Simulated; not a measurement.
**Sensitivity of the G0W0 gap of TiO2 (P2_1/c)**

A base run on TiO2 (P2_1/c), then changed inputs.

Main program and level: unnamed code; G0W0 on LDA, plane waves, PAW; PAW set soft_1.

### Step 1. Set-up

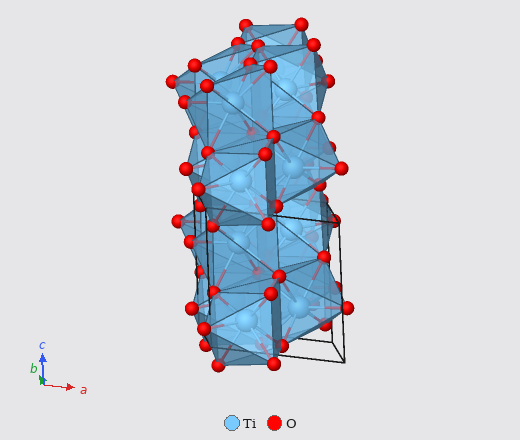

The cell as given, slightly off an axis (titanium blue, oxygen red). 1×2×2 cells are drawn. Some periodic images of atoms are drawn too.

Structure file:

```cif
data_structure
_symmetry_space_group_name_H-M 'P 1'
_symmetry_Int_Tables_number 1
_cell_length_a 4.8127
_cell_length_b 4.8719
_cell_length_c 5.0410
_cell_angle_alpha 90.000
_cell_angle_beta 99.856
_cell_angle_gamma 90.000
_cell_volume 116.45
loop_
_atom_site_label
_atom_site_type_symbol
_atom_site_fract_x
_atom_site_fract_y
_atom_site_fract_z
_atom_site_occupancy
Ti1 Ti 0.27744 0.44719 0.71315 1
Ti2 Ti 0.72256 0.94719 0.78685 1
Ti3 Ti 0.72256 0.55281 0.28685 1
Ti4 Ti 0.27744 0.05281 0.21315 1
O5 O 0.44536 0.74237 0.96677 1
O6 O 0.55464 0.24237 0.53323 1
O7 O 0.55464 0.25763 0.03323 1
O8 O 0.44536 0.75763 0.46677 1
O9 O 0.06384 0.32303 0.35156 1
O10 O 0.93616 0.82303 0.14844 1
O11 O 0.93616 0.67697 0.64844 1
O12 O 0.06384 0.17697 0.85156 1
```

The cell and positions are those that the Materials Project relaxed with its own functionals (PBE, PBE+U or r2SCAN), kept fixed. This is not the form that TiO2 usually takes at ambient conditions.

### Step 2. The base run: 2×2×2 mesh, 264 empty bands, screening to 100 eV, PAW set soft_1 files

Now the one-shot GW correction: screening in the RPA, then the self-energy of the levels asked for. This step takes PAW set soft_1 files.

Input file input.yaml:

```yaml
crystal:
  lattice:
    - [4.8126997814, 0.0, 0.0]
    - [0.0, 4.87188446, 0.0]
    - [-0.8628854487, 0.0, 4.9665942755]
  atoms:
    - { symbol: Ti, position: [0.27743526, 0.44719164, 0.71314827] }
    - { symbol: Ti, position: [0.72256474, 0.94719164, 0.78685173] }
    - { symbol: Ti, position: [0.72256474, 0.55280836, 0.28685173] }
    - { symbol: Ti, position: [0.27743526, 0.05280836, 0.21314827] }
    - { symbol: O, position: [0.44536099, 0.74236826, 0.96677186] }
    - { symbol: O, position: [0.55463901, 0.24236826, 0.53322814] }
    - { symbol: O, position: [0.55463901, 0.25763174, 0.03322814] }
    - { symbol: O, position: [0.44536099, 0.75763174, 0.46677186] }
    - { symbol: O, position: [0.06383822, 0.32303448, 0.35155674] }
    - { symbol: O, position: [0.93616178, 0.82303448, 0.14844326] }
    - { symbol: O, position: [0.93616178, 0.67696552, 0.64844326] }
    - { symbol: O, position: [0.06383822, 0.17696552, 0.85155674] }
kpoints:
  mp_grid: { grid: [2, 2, 2] }
hamiltonian:
  xc: lda
  pseudopotentials: { kind: paw, paw: { folder: soft_1 }, xc_functional: pbe }
scf:
  occupations: { method: fixed }
gw:
  n_empty_bands: 264
  ecut_chi: 100
  qp_bands: [v4, c4]
  qp_kpoints: band_edges
  screening: { model: contour_deformation }
```

Launch:

```bash
> dft run input.yaml --threads 2 --pin off --max-ram 92160MiB --backend cuda --events-out ev --progress --plain --runs-dir out --devices 1 --max-vram 13GiB
```

Numbers of over 12 decimals in the logs are rounded to 6 here.

The program printed:

```text
GPUs: using 1 of 1 available (devices: 1).
Engine: dft, x86_64-unknown-linux-gnu
Pseudopotentials: kind: paw
Pseudopotential: Ti, paw, valence charge 12, recommended cutoff 420 eV (normal), soft_1/Ti.paw
Pseudopotential: O, paw, valence charge 6, recommended cutoff 420 eV (normal), soft_1/O.paw
Functional definition: SPW92
  exchange = slater_x
  correlation = pw_c
device memory: the entry about to start is reckoned to put 1.7 GiB on a device that reports 43.7 GiB free (of which the cap on the GPU budget leaves the run 13.0 GiB)
GPU FFT provider: cuFFT
GPU libraries: cuBLAS 13.8.2, cuFFT 12.4.0, cuSOLVER 12.3.4
Crystal: 12 atoms, lattice volume = 116.451 Å³
Basis set: ecut = 420 eV, 2283 PW (Γ)
Bands: 60, of which v1, the nominal top of the filled ones, is band 48 counted from 1 (47 counted from 0)
Symmetry: 4 space group operations
Space group: P21/c (ITA 14), of the structure as read, at distance tolerance 4.9e-5 Å
k-points: 8
Non-local potential: Ti, projectors of the file, l = 0: 3, l = 1: 2, l = 2: 3, l = 3: 1
Non-local potential: O, projectors of the file, l = 0: 2, l = 1: 2, l = 2: 1
PAW form: soft (Blöchl's): semilocal exchange-correlation on the pseudo side does not see the compensation charge
PAW frozen core: Ti, regenerated for the run's functional, and the local potential with it (the file was generated under x = pbe(κ = 0.804, μ = 0.219515), c = pbe(β = 0.066725))
PAW frozen core: O, regenerated for the run's functional, and the local potential with it (the file was generated under x = pbe(κ = 0.804, μ = 0.219515), c = pbe(β = 0.066725))
PAW one-centre angular grid: Ti, 590 points (default); XC on 64 Gauss nodes
PAW one-centre angular grid: O, 110 points (default); XC on 64 Gauss nodes
Initial density: superposition of atomic densities (chi_scale 0.1, normalization cell, long waves kept (reshape's long-wave potential 0.02 eV rms))
Initial wavefunctions: pseudopotential atomic-orbital guess
GPU buffer pool allocated for 46656 grid points (all kernels)
GPU transforms: local potential and band sums: pruned to the plane-wave sphere, on 36×36×36
Functional: x = slater, c = lda
SCF iter   1: F=—  HF=-14261.187107 eV  |F-HF|=—  |Δ(HF+E_count)|=         —  Δρ=5.13e-2  dr2=2.76e0  ethr=3.10e-3  ⟨swp⟩=3.5  Hψ=1400  notcnv=0  defer=46
preconditioner: auto → Resta (q_TF=auto, 2.642 Å⁻¹)  ε∞=8.8  [insulator: Δε(μ)=2.172 eV  Ē_g=9.838 eV  n_scr=30 (ndim 8)  ℏωp=27.5 eV  f_vac=0.000  ε∞_Penn≈8.8]
SCF iter   2: F=—  HF=-14261.006188 eV  |F-HF|=—  |Δ(HF+E_count)|=   1.81e-1  Δρ=3.10e-2  dr2=9.69e-1  ethr=2.87e-3  ⟨swp⟩=2.0  Hψ=581  notcnv=0  defer=67
SCF iter   3: F=—  HF=-14260.935726 eV  |F-HF|=—  |Δ(HF+E_count)|=   7.05e-2  Δρ=2.56e-2  dr2=7.94e-1  ethr=1.01e-3  ⟨swp⟩=2.0  Hψ=660  notcnv=0  defer=68
[...]
NSCF: frozen V_eff on 1 k-points
device memory: the entry about to start is reckoned to put 0.7 GiB on a device that reports 43.6 GiB free (of which the cap on the GPU budget leaves the run 13.0 GiB)
NSCF: frozen V_eff on 1 k-points
SCF converged after 10 iterations
Free energy (F): -14260.788567 eV
Harris-Foulkes:  -14260.788567 eV  (|F-HF|=1.90e-9)
Internal energy: -14260.788567 eV  (E = F + TS)
E sigma→0 (E₀):  -14260.788567 eV
Fermi energy:    9.802757 eV
--- Per-component energies (eV) ---
  E_band       = -691.286674
  E_kinetic    = 2455.142338
  E_local      = -5931.139224  (includes V_loc(G=0)·N_el)
  E_nonlocal   = 679.233249
  E_hartree    = 2225.418936
  E_xc         = -1027.131036
  E_vxc        = -1308.779891  (∫ρ·V_xc dr)
  E_paw        = -5177.872729  (= ΣΔE_a)
  E_vpaw       = -1036.585313  (= ΣTr[D̂ρ^β])
  E_aug_tail   = 0.006058  (compensation charges beyond the density's cutoff)
  E_ewald      = -7486.525333
  E_core_change = 2.079174  (= ΣΔE_core)
  E_smearing   = -0.000000  (= −TS)
  E_closure    = 0.000000  (closes the sum)
  Σ components = -14260.788567   (vs F -14260.788567, Δ=0.00e0)
--- Band table (eV; the first three rows and the last of 8) ---
  k-point 0: bands = [... 44 lower, 9.1349, 9.2435, 9.7987, 9.8028, 12.1628, 12.2652, 12.6416, 12.7515, ... 8 higher]
  k-point 1: bands = [... 44 lower, 8.7151, 8.7151, 9.3900, 9.3900, 12.3760, 12.3760, 12.5926, 12.5926, ... 8 higher]
  k-point 2: bands = [... 44 lower, 8.8575, 8.8575, 9.4315, 9.4315, 12.5581, 12.5581, 12.9204, 12.9204, ... 8 higher]
  k-point 7: bands = [... 44 lower, 8.6091, 8.6091, 8.8761, 8.8761, 12.2740, 12.2740, 12.6294, 12.6294, ... 8 higher]
--- G₀W₀: contour deformation, 6 samples at zero and on the imaginary axis and 1 off it, 8 q-points, 264 empty bands' worth ---
  eigenvalues of the whole cell's RPA ε∞ on this k-mesh (on a slab, of 1 + 4πα/V) = 7.1877, 8.2334, 8.2644; static W/v taken at q = 0 is 0.126614
  gw.qp_kpoints: band_edges: 8 of 8 stored k-points solved, in 1 pass; an edge of the gap read off the rows below is read off those points alone
    ik  band        ε_KS         Σx   Σc(E_QP)       V_xc       Z   E_QP_lin       E_QP  E_QP is
     0    45      9.1349   -25.6124     4.4176   -21.3142  0.7201     9.2541     9.2544  root
     0    46      9.2435   -25.7520     4.2910   -21.6246  0.7217     9.4066     9.4071  root
     0    47      9.7987   -25.8478     4.7327   -21.2059  0.7130     9.8894     9.8896  root
     0    48      9.8028   -26.4827     4.6927   -21.9103  0.7253     9.9228     9.9231  root
     0    49     12.1628   -13.1165    -7.4754   -22.2213  0.7170    13.8678    13.7922  root
     0    50     12.2652   -13.3606    -6.8579   -21.7786  0.7219    13.8899    13.8254  root
     0    51     12.6416   -13.3192    -7.7941   -22.7333  0.7044    14.3475    14.2615  root
     0    52     12.7515   -13.7742    -7.6035   -22.9758  0.7021    14.4347    14.3496  root
[...]
7    49     12.2740   -13.5400    -6.7936   -21.8673  0.7194    13.8709    13.8077  root
     7    50     12.2740   -13.5400    -6.7936   -21.8673  0.7194    13.8709    13.8077  root
     7    51     12.6294   -13.7190    -7.3164   -22.6343  0.7104    14.3058    14.2282  root
     7    52     12.6294   -13.7190    -7.3164   -22.6343  0.7104    14.3058    14.2282  root
```

It took 9.8 s on 1 × NVIDIA H100 80GB HBM3 (shared by 6 runs) with 2 threads of AMD EPYC 7R13 (Zen 3), shared host; peak memory 1.2 GiB; 13 s of CPU time.

This step gave:

| Property | Result |
| --- | --- |
| bands summed | 312 |
| RPA ε∞ on this mesh (eigenvalues) | 7.188, 8.233, 8.264 |
| plane waves in the screening matrix | 261 |
| q-points in the mesh | 8 |
| G0W0 gap on the mesh | 3.637 eV |
| k of the valence top | 0, 0, 0 |
| k of the conduction bottom | -0.5, 0, 0 |
| starting gap on the mesh | 2.206 eV |
| Z at the valence top | 0.7253 |
| Z at the conduction bottom | 0.7237 |
| least direct G0W0 gap on the computed points | 3.738 eV |

The gap on the mesh goes from 2.21 eV to 3.64 eV, a correction of +1.43 eV. Between the two edge states, bare exchange in place of the xc potential would open the gap by 13.00 eV, and correlation takes back 11.57 eV.

### Step 3. Variant: potentials

Other atomic data (norm-conserving) test the pseudisation: the cutoff goes from 420 to 1142.88 eV, with the same valence electrons.

This step: G0W0 on LDA, plane waves, norm-conserving pseudopotentials.

Changes to input.yaml since step 2:

```diff
@@ -22,3 +22,3 @@
   xc: lda
-  pseudopotentials: { kind: paw, paw: { folder: soft_1 }, xc_functional: pbe }
+  pseudopotentials: { kind: nc }
 scf:
```

The program printed:

```text
GPUs: using 1 of 1 available (devices: 1).
[...]
GPU FFT provider: cuFFT
GPU libraries: cuBLAS 13.8.2, cuFFT 12.4.0, cuSOLVER 12.3.4
Crystal: 12 atoms, lattice volume = 116.451 Å³
Basis set: ecut = 1142.878222 eV, 10211 PW (Γ)
Bands: 60, of which v1, the nominal top of the filled ones, is band 48 counted from 1 (47 counted from 0)
Symmetry: 4 space group operations
[...]
k-points: 8
[...]
GPU buffer pool allocated for 174960 grid points (all kernels)
[...]
SCF iter   1: F=—  HF=-10074.742804 eV  |F-HF|=—  |Δ(HF+E_count)|=         —  Δρ=6.25e-2  dr2=3.79e0  ethr=3.10e-3  ⟨swp⟩=4.1  Hψ=1487  notcnv=0  defer=69
[...]
SCF iter  10: F=-10073.531950 eV  HF=-10073.531950 eV  |F-HF|=1.94e-8  |Δ(HF+E_count)|=   1.27e-7  Δρ=5.52e-6  dr2=3.24e-8  ethr=1.04e-10  ⟨swp⟩=10.6  Hψ=2032  notcnv=0
SCF 1 converged in 10 iterations: F = -10073.531950 eV  dr2 = 3.24e-8
[...]
0    45      9.2287   -25.6697     4.4350   -21.3398  0.7204     9.3337     9.3339  root
     0    46      9.3370   -25.8176     4.3140   -21.6530  0.7221     9.4861     9.4865  root
     0    47      9.8951   -26.5489     4.7034   -21.9501  0.7256     9.9995     9.9997  root
     0    48      9.9008   -25.9075     4.7420   -21.2403  0.7135     9.9755     9.9756  root
     0    49     12.2879   -13.0610    -7.4438   -22.1546  0.7184    14.0146    13.9377  root
     0    50     12.3871   -13.3065    -6.8486   -21.7365  0.7229    14.0344    13.9685  root
     0    51     12.7703   -13.2738    -7.7710   -22.6861  0.7056    14.4994    14.4116  root
     0    52     12.8803   -13.7349    -7.5700   -22.9229  0.7034    14.5849    14.4984  root
[...]
7    49     12.3957   -13.4893    -6.7733   -21.8146  0.7206    14.0119    13.9477  root
     7    50     12.3957   -13.4893    -6.7733   -21.8146  0.7206    14.0119    13.9477  root
     7    51     12.7550   -13.6705    -7.2927   -22.5820  0.7116    14.4528    14.3738  root
     7    52     12.7550   -13.6705    -7.2927   -22.5820  0.7116    14.4528    14.3738  root
[key lines of the parts left out:]
SCF converged after 10 iterations
Free energy (F): -10073.531950 eV
Fermi energy:    9.900847 eV
```

Wall time 14 s (1 × NVIDIA H100 80GB HBM3 (shared by 6 runs) with 2 threads); peak memory 1.6 GiB; 17 s of CPU time.

The G0W0 gap on the mesh is 3.700 eV.

Against the base:

| setting | base | variant |
| --- | --- | --- |
| files | PAW set soft_1 | norm-conserving |

| quantity | variant | base |
| --- | --- | --- |
| starting gap on the mesh | 2.229 | 2.206 |
| G0W0 gap on the mesh | 3.700 | 3.637 |
| least direct G0W0 gap on the computed points | 3.790 | 3.738 |
| Z at the valence top | 0.726 | 0.725 |
| Z at the conduction bottom | 0.725 | 0.724 |

### Step 4. Variant: potentials

This step: G0W0 on LDA, plane waves, PAW.

Changes to input.yaml since step 3:

```diff
@@ -22,3 +22,3 @@
   xc: lda
-  pseudopotentials: { kind: nc }
+  pseudopotentials: { kind: paw, source: dft }
 scf:
```

The program printed:

```text
GPUs: using 1 of 1 available (devices: 1).
[...]
GPU FFT provider: cuFFT
GPU libraries: cuBLAS 13.8.2, cuFFT 12.4.0, cuSOLVER 12.3.4
Crystal: 12 atoms, lattice volume = 116.451 Å³
Basis set: ecut = 930 eV, 7469 PW (Γ)
Bands: 60, of which v1, the nominal top of the filled ones, is band 48 counted from 1 (47 counted from 0)
Symmetry: 4 space group operations
[...]
k-points: 8
[...]
GPU buffer pool allocated for 194400 grid points (all kernels)
[...]
SCF iter   1: F=—  HF=-14265.956256 eV  |F-HF|=—  |Δ(HF+E_count)|=         —  Δρ=1.29e-1  dr2=2.23e1  ethr=3.10e-3  ⟨swp⟩=3.8  Hψ=1377  notcnv=0  defer=71
[...]
SCF iter  10: F=-14261.200668 eV  HF=-14261.200668 eV  |F-HF|=1.19e-8  |Δ(HF+E_count)|=   1.25e-6  Δρ=5.38e-6  dr2=2.00e-8  ethr=1.04e-10  ⟨swp⟩=10.4  Hψ=2161  notcnv=0
SCF 1 converged in 10 iterations: F = -14261.200668 eV  dr2 = 2.00e-8
[...]
0    45      9.1344   -25.6065     4.4076   -21.3092  0.7201     9.2443     9.2446  root
     0    46      9.2421   -25.7453     4.2832   -21.6161  0.7217     9.3957     9.3961  root
     0    47      9.8004   -25.8433     4.7223   -21.2011  0.7131     9.8804     9.8805  root
     0    48      9.8050   -26.4778     4.6808   -21.9070  0.7253     9.9148     9.9150  root
     0    49     12.1618   -13.0929    -7.4676   -22.1845  0.7173    13.8606    13.7857  root
     0    50     12.2631   -13.3364    -6.8528   -21.7433  0.7221    13.8810    13.8172  root
     0    51     12.6449   -13.3003    -7.7892   -22.7036  0.7046    14.3443    14.2591  root
     0    52     12.7552   -13.7613    -7.5896   -22.9423  0.7024    14.4308    14.3466  root
[...]
7    49     12.2745   -13.5188    -6.7881   -21.8342  0.7196    13.8643    13.8017  root
     7    50     12.2745   -13.5188    -6.7881   -21.8342  0.7196    13.8643    13.8017  root
     7    51     12.6301   -13.6963    -7.3095   -22.5986  0.7107    14.2997    14.2229  root
     7    52     12.6301   -13.6963    -7.3095   -22.5986  0.7107    14.2997    14.2229  root
[key lines of the parts left out:]
SCF converged after 10 iterations
Free energy (F): -14261.200668 eV
Fermi energy:    9.804975 eV
```

The job ended after 17 s (1 × NVIDIA H100 80GB HBM3 (shared by 6 runs) with 2 threads; peak memory 1.5 GiB; 17 s of CPU time).

The G0W0 gap on the mesh is 3.638 eV.

Against the base:

| setting | base | variant |
| --- | --- | --- |
| files | PAW set soft_1 | hard PAW |

| quantity | variant | base |
| --- | --- | --- |
| starting gap on the mesh | 2.203 | 2.206 |
| G0W0 gap on the mesh | 3.638 | 3.637 |
| least direct G0W0 gap on the computed points | 3.738 | 3.738 |
| Z at the valence top | 0.725 | 0.725 |
| Z at the conduction bottom | 0.724 | 0.724 |

### Step 5. Variant: frequency model

A plasmon pole stands in for the full frequency dependence of the screening; this run shows what that costs in accuracy.

This step: G0W0 on LDA, plane waves, PAW; PAW set soft_1.

Changes to input.yaml since step 4:

```diff
@@ -22,3 +22,3 @@
   xc: lda
-  pseudopotentials: { kind: paw, source: dft }
+  pseudopotentials: { kind: paw, paw: { folder: soft_1 }, xc_functional: pbe }
 scf:
@@ -30,2 +30,2 @@
   qp_kpoints: band_edges
-  screening: { model: contour_deformation }
+  screening: { model: godby_needs }
```

The program printed:

```text
GPUs: using 1 of 1 available (devices: 1).
[...]
GPU FFT provider: cuFFT
GPU libraries: cuBLAS 13.8.2, cuFFT 12.4.0, cuSOLVER 12.3.4
Crystal: 12 atoms, lattice volume = 116.451 Å³
Basis set: ecut = 420 eV, 2283 PW (Γ)
Bands: 60, of which v1, the nominal top of the filled ones, is band 48 counted from 1 (47 counted from 0)
Symmetry: 4 space group operations
[...]
k-points: 8
[...]
GPU buffer pool allocated for 46656 grid points (all kernels)
[...]
SCF iter   1: F=—  HF=-14261.187107 eV  |F-HF|=—  |Δ(HF+E_count)|=         —  Δρ=5.13e-2  dr2=2.76e0  ethr=3.10e-3  ⟨swp⟩=3.5  Hψ=1400  notcnv=0  defer=46
[...]
SCF iter  10: F=-14260.788567 eV  HF=-14260.788567 eV  |F-HF|=1.90e-9  |Δ(HF+E_count)|=   2.54e-8  Δρ=3.14e-6  dr2=1.26e-8  ethr=1.04e-10  ⟨swp⟩=9.4  Hψ=1493  notcnv=0
SCF 1 converged in 10 iterations: F = -14260.788567 eV  dr2 = 1.26e-8
[...]
G₀W₀ screening: q 1/8
[...]
0    45      9.1349   -25.6124     4.4652   -21.3142  0.7730     9.3018     9.3020  root
     0    46      9.2435   -25.7520     4.3450   -21.6246  0.7728     9.4607     9.4610  root
     0    47      9.7987   -25.8478     4.8028   -21.2059  0.7681     9.9595     9.9596  root
     0    48      9.8028   -26.4827     4.7737   -21.9103  0.7730    10.0039    10.0042  root
     0    49     12.1628   -13.1165    -7.3091   -22.2213  0.7810    13.9736    13.9585  root
     0    50     12.2652   -13.3606    -6.7095   -21.7786  0.7835    13.9872    13.9738  root
     0    51     12.6416   -13.3192    -7.5651   -22.7333  0.7763    14.5053    14.4906  root
     0    52     12.7515   -13.7742    -7.3567   -22.9758  0.7755    14.6089    14.5963  root
[...]
7    49     12.2740   -13.5400    -6.6322   -21.8673  0.7816    13.9807    13.9692  root
     7    50     12.2740   -13.5400    -6.6322   -21.8673  0.7816    13.9807    13.9692  root
     7    51     12.6294   -13.7190    -7.1109   -22.6343  0.7791    14.4501    14.4337  root
     7    52     12.6294   -13.7190    -7.1109   -22.6343  0.7791    14.4501    14.4337  root
[key lines of the parts left out:]
SCF converged after 10 iterations
Free energy (F): -14260.788567 eV
Fermi energy:    9.802757 eV
```

The job ended after 14 s (1 × NVIDIA H100 80GB HBM3 (shared by 6 runs) with 2 threads; peak memory 1.2 GiB).

The G0W0 gap on the mesh is 3.693 eV.

Against the base:

| setting | base | variant |
| --- | --- | --- |
| frequency model | contour deformation | plasmon pole |

| quantity | variant | base |
| --- | --- | --- |
| starting gap on the mesh | 2.206 | 2.206 |
| G0W0 gap on the mesh | 3.693 | 3.637 |
| least direct G0W0 gap on the computed points | 3.806 | 3.738 |
| Z at the valence top | 0.773 | 0.725 |
| Z at the conduction bottom | 0.784 | 0.724 |

### Step 6. Summary of results

```
base            : 3.64 eV, 9.8 s
potentials      : 3.70 eV, 14 s
potentials      : 3.64 eV, 17 s
frequency model : 3.69 eV, 14 s
```

What this shows: Potentials: the gap moves by +0.06 eV (the plane-wave cutoff goes from 420 to 1142.88 eV). Potentials: the gap moves by +0.001 eV (the plane-wave cutoff goes from 420 to 930 eV). Frequency model: the gap moves by +0.06 eV. All runs here use a coarse mesh and modest cutoffs; they test settings and are not final values. The 2×2×2 mesh is coarse for this cell (its supercell is 10 Å along the shortest edge). The RPA ε∞ on it, from the LDA start, is 7.19, 8.23 and 8.26; such meshes misread the long-range screening, most where the gap is narrow.

[Paths, hosts, dates, memory and timing lines, banners, echoed tables and standing remarks are left out of the program output.]

[Logs are printed without paths, hosts, clocks, repeated set-up lines and the standing remarks that a program may print on its own settings, such as how far it seeks lower states.]

[Runs of the session that timed out or met a known fault of the program may be left out.]

[Cells called generated may have been cut or substituted from an entry of the Crystallography Open Database or the Materials Project.]

[Hosts, paths, dates, database ids (printed as entryN), source tags and the programs' standing remarks are cut or masked in the printed files.]
